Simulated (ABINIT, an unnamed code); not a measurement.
# Excitons of AlN (F-43m): kernels and approximations, part 3 of 3

Aim: the absorption spectrum of AlN (F-43m) with electron-hole interaction, and what each part of the kernel does.

ABINIT 10.8.3.22 (patched build) and the unnamed code; PBE and many-body steps on it, plane waves. Known limits of the many-body steps: not at the basis limit; bindings not settled in the k mesh.

So far. Step 9 (Dielectric constant by perturbation theory): The field response gives a mean ε∞ of 4.58, which the model screening below takes as its input. Step 11 (Empty states on the mesh, 8×8×8 mesh, 18 bands): On this mesh the gap is 3.386 eV.

## Step 13: Empty states on the mesh, 10×10×10 mesh, 18 bands

This step: DFT, PBE, plane waves, norm-conserving pseudopotentials.

run.abi

```
acell 3*1.0 Angstrom
rprim 
  -0.000000000000 2.183993559600 2.183993559600
  2.183993559600 -0.000000000000 2.183993559600
  2.183993559600 2.183993559600 -0.000000000000
ntypat 2
znucl 13 7
natom 2
typat 1 2
xred 
  0.000000000000 0.000000000000 0.000000000000
  0.750000000000 0.750000000000 0.750000000000
pp_dirpath "pseudos"
pseudos "Al.upf, N.upf"
ecut 36
ngkpt 10 10 10
nshiftk 1
shiftk 0.11 0.21 0.31
kptopt 3
chksymbreak 0
iscf -2
irdden 1
istwfk *1
nband 18
nbdbuf 4
tolwfr 1e-09
nstep 60
prtvol 0
indata_prefix "in"
outdata_prefix "out"
tmpdata_prefix "tmp"
```

The run is started by

```sh
abinit run.abi > log
```

Numbers of over 12 decimals in the logs are rounded to 6 here.

What it wrote:

```text
.Version 10.8.3.22 of ABINIT. v10.8.2 released Aug 2026.

 Symmetries : space group F-4 3 m (#216); Bravais cF (face-center cubic)
[... echo of the input left out ...]
== DATASET  1 ==================================================================
-   mpi_nproc: 1, omp_nthreads: -1 (-1 if OMP is not activated)

--- !DatasetInfo
iteration_state: {dtset: 1, }
dimensions: {natom: 2, nkpt: 1000, mband: 18, nsppol: 1, nspinor: 1, nspden: 1, mpw: 1468, }
cutoff_energies: {ecut:  36.0, pawecutdg:  -1.0, }
[...]
-0.36007    0.18737    0.18915    0.18945    0.34571    0.65097    0.65267    0.65278
   0.82945    0.83972    0.89193    0.89244    0.90254    0.97127    1.14972    1.45758
   1.45778    1.45878
 prteigrs : prtvol=0 or 1, do not print more k-points.

== END DATASET(S) ==============================================================
================================================================================

 -outvars: echo values of variables after computation  --------
            nband          18
             nkpt        1000
          spgroup         216
 [... the other variables as echoed above ...]

 Calculation completed.
```

This step gave:

| Item | Value |
| --- | --- |
| gap | 3.364 eV |
| k of the valence top | 0.011, 0.021, 0.031 |
| k of the conduction bottom | 0.011, -0.479, -0.469 |
| least direct gap | 4.252 eV |
| k points computed | 1000 |
| lowest point of the top converged band, above the valence top | 21.27 eV |

On this mesh the gap is 3.364 eV.

## Step 14: Denser, shifted k mesh (10×10×10)

This step: Bethe-Salpeter equation on PBE with a scissors shift, plane waves, norm-conserving pseudopotentials.

Edit run.abi of step 13 so:

```diff
@@ -20,10 +20,23 @@
 chksymbreak 0
-iscf -2
+istwfk *1
+occopt 1
+irdwfk 1
+optdriver 99
+bs_calctype 1
+mbpt_sciss 0.949 eV
+bs_loband 2
+nband 6
+bs_exchange_term 1
+bs_coulomb_term 21
+bs_coupling 0
+bs_algorithm 2
+bs_freq_mesh 0 11 0.1 eV
+zcut 0.15 eV
+ecuteps 3
+ecutwfn 18
+inclvkb 2
+mdf_epsinf 4.58
 irdden 1
-istwfk *1
-nband 18
-nbdbuf 4
-tolwfr 1e-09
-nstep 60
-prtvol 0
+bs_haydock_niter 300
+bs_haydock_tol -0.02 0
 indata_prefix "in"
```

The run is started by

```sh
abinit run.abi > log
```

What it wrote:

```text
.Version 10.8.3.22 of ABINIT. v10.8.2 released Aug 2026.

 Symmetries : space group F-4 3 m (#216); Bravais cF (face-center cubic)
[... echo of the input left out ...]
== DATASET  1 ==================================================================
-   mpi_nproc: 1, omp_nthreads: -1 (-1 if OMP is not activated)

--- !DatasetInfo
iteration_state: {dtset: 1, }
dimensions: {natom: 2, nkpt: 1000, mband: 6, nsppol: 1, nspinor: 1, nspden: 1, mpw: 532, }
cutoff_energies: {ecut:  18.0, pawecutdg:  -1.0, }
[...]
0.1000   3.9773   0.0016   3.6547   0.0011   4.2224   0.0020
   0.2000   3.9789   0.0032   3.6557   0.0022   4.2244   0.0040
[...]
0.8000   4.0109   0.0130   3.6775   0.0088   4.2648   0.0165
   0.9000   4.0202   0.0148   3.6838   0.0100   4.2765   0.0187

== END DATASET(S) ==============================================================
================================================================================

 -outvars: echo values of variables after computation  --------
           etotal      0.0000000000E+00
            nband           6
             nkpt        1000
          spgroup         216
 [... the other variables as echoed above ...]

 Calculation completed.
```

Numbers from this step:

```yaml
direct_gap_of_the_transition_levels: 5.201 eV
transitions_in_the_window: 6000
coulomb_term_of_one_mesh_cell: 0.3246 eV
```

## Step 15: Window without empty bands

Edit run.abi of step 14 so:

```diff
@@ -15,6 +15,6 @@
 ecut 36
-ngkpt 10 10 10
+ngkpt 6 6 6
 nshiftk 1
-shiftk 0.11 0.21 0.31
-kptopt 3
+shiftk 0 0 0
+kptopt 1
 chksymbreak 0
@@ -26,17 +26,14 @@
 mbpt_sciss 0.949 eV
-bs_loband 2
-nband 6
+bs_loband 3
+nband 4
 bs_exchange_term 1
-bs_coulomb_term 21
+bs_coulomb_term 11
 bs_coupling 0
-bs_algorithm 2
-bs_freq_mesh 0 11 0.1 eV
+bs_algorithm 1
+bs_freq_mesh 0 8 0.05 eV
 zcut 0.15 eV
-ecuteps 3
+ecuteps 4
 ecutwfn 18
 inclvkb 2
-mdf_epsinf 4.58
-irdden 1
-bs_haydock_niter 300
-bs_haydock_tol -0.02 0
+irdscr 1
 indata_prefix "in"
```

The run is started by

```sh
abinit run.abi > log
```

What it wrote:

```text
.Version 10.8.3.22 of ABINIT. v10.8.2 released Aug 2026.

 Symmetries : space group F-4 3 m (#216); Bravais cF (face-center cubic)
================================================================================
 Values of the parameters that define the memory need of the present run
     intxc =       0    ionmov =       0      iscf =       7    lmnmax =       6
     lnmax =       6     mgfft =      24  mpssoang =       3    mqgrid =    3001
     natom =       2  nloc_mem =       1    nspden =       1   nspinor =       1
    nsppol =       1      nsym =      24    n1xccc =    2501    ntypat =       2
    occopt =       1   xclevel =       2
-    mband =           4        mffmem =           1         mkmem =          16
       mpw =         531          nfft =       13824          nkpt =          16
================================================================================
  Rough estimation (10% accuracy) of disk space for files :
================================================================================

--------------------------------------------------------------------------------
------------- Echo of variables that govern the present computation ------------
--------------------------------------------------------------------------------
 -outvars: echo values of preprocessed input variables --------
            acell      1.8897261259E+00  1.8897261259E+00  1.8897261259E+00 Bohr

     bs_algorithm           1
     bs_freq_mesh      0.00000000E+00  2.93994577E-01  1.83746611E-03 Hartree
        bs_loband           3
      chksymbreak           0
             ecut      1.80000000E+01 Hartree
          ecuteps      4.00000000E+00 Hartree
          ecutwfn      1.80000000E+01 Hartree
-          fftalg         112
           irdscr           1
[...]
--- Pseudopotential description ------------------------------------------------
- Al Generated using ONCVPSP code by D. R. Hamann
- 13.00000   3.00000  171031                  znucl, zion, pspdat
12 -101130 2 -1 1876                          pspcod,pspxc,lmax,lloc,mmax
     nproj     2     2     2
  pspatm : epsatm=    4.08140545
         --- l  ekb(1:nproj) -->
[...]
pspatm: atomic psp has been read  and splines computed

- N Generated using ONCVPSP code by D. R. Hamann
-  7.00000   5.00000  171031                  znucl, zion, pspdat
12 -101130 1 -1 1058                          pspcod,pspxc,lmax,lloc,mmax
     nproj     2     2     0
  pspatm : epsatm=    5.20977870
         --- l  ekb(1:nproj) -->
             0    7.494509    0.636305
             1   -4.293905   -1.006988
 pspatm: atomic psp has been read  and splines computed

   7.43294732E+01                                ecore*ucvol(ha*bohr**3)
--------------------------------------------------------------------------------

 ==== K-mesh for the wavefunctions ====
 Number of points in the irreducible wedge :    16
 Reduced coordinates and weights :

     1)     0.00000000E+00  0.00000000E+00  0.00000000E+00       0.00463
     2)     1.66666667E-01  0.00000000E+00  0.00000000E+00       0.03704
     3)     3.33333333E-01  0.00000000E+00  0.00000000E+00       0.03704
[...]
Together with 24 symmetry operations and time-reversal symmetry
 yields   216 points in the full Brillouin Zone.

 ==== Q-mesh for the screening function ====
 Number of points in the irreducible wedge :    16
 Reduced coordinates and weights :

[...]
15)    -3.33333333E-01  3.33333333E-01  1.66666667E-01       0.11111
    16)    -3.33333333E-01  5.00000000E-01  1.66666667E-01       0.05556

 Together with 24 symmetry operations and time-reversal symmetry
 yields   216 points in the full Brillouin Zone.

--- !ERROR
message: |
    BSp%nbnds cannot be smaller than homo
    while BSp%nbnds = 4 and Dtset%nelect =     8.00

--- from the log ---
BSp%nbnds cannot be smaller than homo
    while BSp%nbnds = 4 and Dtset%nelect =     8.00
```

The run stopped with an error.

The program's words: BSp%nbnds cannot be smaller than homo while BSp%nbnds = 4 and Dtset%nelect =     8.00

The fault put into this input: window without empty bands.

## Step 16: The runs together

```
                                   run      mesh  transitions  broadening (eV)  direct gap (eV)  lowest state (eV)  binding (eV)  mesh cell's term (eV)  tallest peak (eV)  height
                              excitons     6×6×6         1296             0.15            5.141              4.561         0.580                  0.567               6.50    11.1
            triplet (no exchange term)     6×6×6         1296             0.15            5.141              4.539         0.602                  0.567                  -       -
                   beyond Tamm-Dancoff     6×6×6          864             0.15            5.141              4.560         0.581                  0.567               6.45    10.9
RPA with local fields (no direct term)     6×6×6         1296             0.15            5.141                  -             -                      -               9.00    9.53
                       model screening     6×6×6         1296             0.15            5.141                  -             -                  0.541               6.50    11.5
        denser, shifted k mesh (8×8×8)     8×8×8         3072             0.15            5.235                  -             -                  0.406               5.70    8.65
     denser, shifted k mesh (10×10×10)  10×10×10         6000             0.15            5.201                  -             -                  0.325               6.10    8.92
```

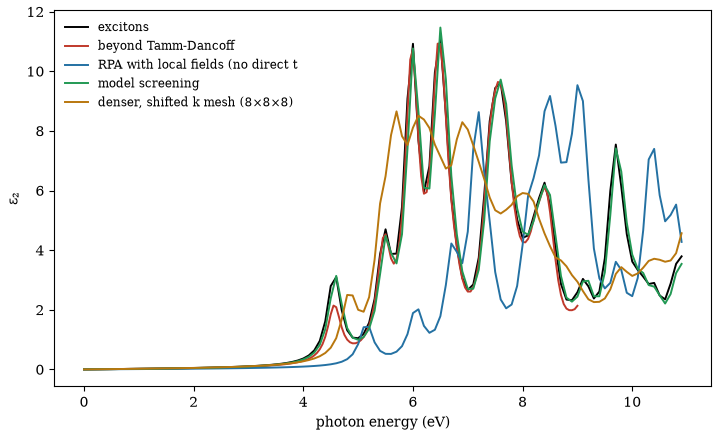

The spectra of the runs.

## Step 17: Summary of results

```json
{"excitons": "lowest state 4.561 eV (not settled in the k mesh)", "triplet (no exchange term)": "lowest state 4.539 eV (not settled in the k mesh)", "beyond Tamm-Dancoff": "lowest state 4.560 eV (not settled in the k mesh)", "RPA with local fields (no direct term)": "tallest peak 9.0 eV", "model screening": "tallest peak 6.5 eV", "denser, shifted k mesh (8×8×8)": "tallest peak 5.7 eV", "denser, shifted k mesh (10×10×10)": "tallest peak 6.1 eV"}
```

**Reading.** On the 6×6×6 mesh the lowest exciton lies at 4.561 eV, 0.580 eV below the direct gap; one cell of the mesh carries a screened Coulomb term of 0.57 eV, so this binding is not shown settled. The rigid shift leaves the direct gap −0.28 eV from the G0W0 value, so all exciton energies with it are off by about as much; bindings are little touched. Triplet (no exchange term), against «excitons (6×6×6)»: the lowest state moves by −0.022 eV (keys changed: bs_exchange_term and bs_freq_mesh). Triplets are dark. Beyond Tamm-Dancoff, against «excitons (6×6×6)»: the lowest state stays within 0.01 eV (keys changed: bs_loband, bs_coupling and bs_freq_mesh). RPA with local fields (no direct term), against «excitons (6×6×6)»: the tallest peak goes from 6.50 eV to 9.00 eV (keys changed: bs_coulomb_term, bs_algorithm, bs_haydock_niter and bs_haydock_tol). Model screening, against «excitons (6×6×6)»: the tallest peak stays (keys changed: bs_coulomb_term, bs_algorithm, irdscr, mdf_epsinf, irdden, bs_haydock_niter and bs_haydock_tol). Denser, shifted k mesh (8×8×8), against «model screening (6×6×6)»: the tallest peak goes from 6.50 eV to 5.70 eV (keys changed: ngkpt, shiftk, kptopt and ecuteps). Denser, shifted k mesh (10×10×10), against «denser, shifted k mesh (8×8×8)»: the tallest peak goes from 5.70 eV to 6.10 eV (keys changed: ngkpt). For «beyond Tamm-Dancoff» the program prints the energy to 0.01 eV alone, so further digits and smaller shifts mean nothing. A rigid shift treats all transitions alike. In the G0W0 table the openings from the upper filled bands to the empty bands at the same k run from +1.23 to +1.66 eV (median +1.37), where the shift is +0.95 eV, so peaks stand off by such differences. Lines within a few meV of each other can be one level split by numerical noise, or distinct levels. Screening is static and electronic alone, and only transitions inside the band window count.

[Paths, hosts, dates, memory and timing lines, banners, echoed tables and standing remarks are left out of the program output.]

[Logs are printed without paths, hosts, clocks, repeated set-up lines and the standing remarks that a program may print on its own settings, such as how far it seeks lower states.]

[Runs of the session that timed out or met a known fault of the program may be left out.]

[Hosts, paths, dates, database ids (printed as entryN), source tags and the programs' standing remarks are cut or masked in the printed files.]

[G0W0 gaps are taken among the corrected bands and points alone; a level outside them can change the order at an edge.]

[Where the unnamed code stands beside ABINIT at settings called matched, ABINIT's density can come from a denser mesh and the files from another edition; pairs whose starting gaps differed by over 0.03 eV were left out, so agreement reads better than it is.]
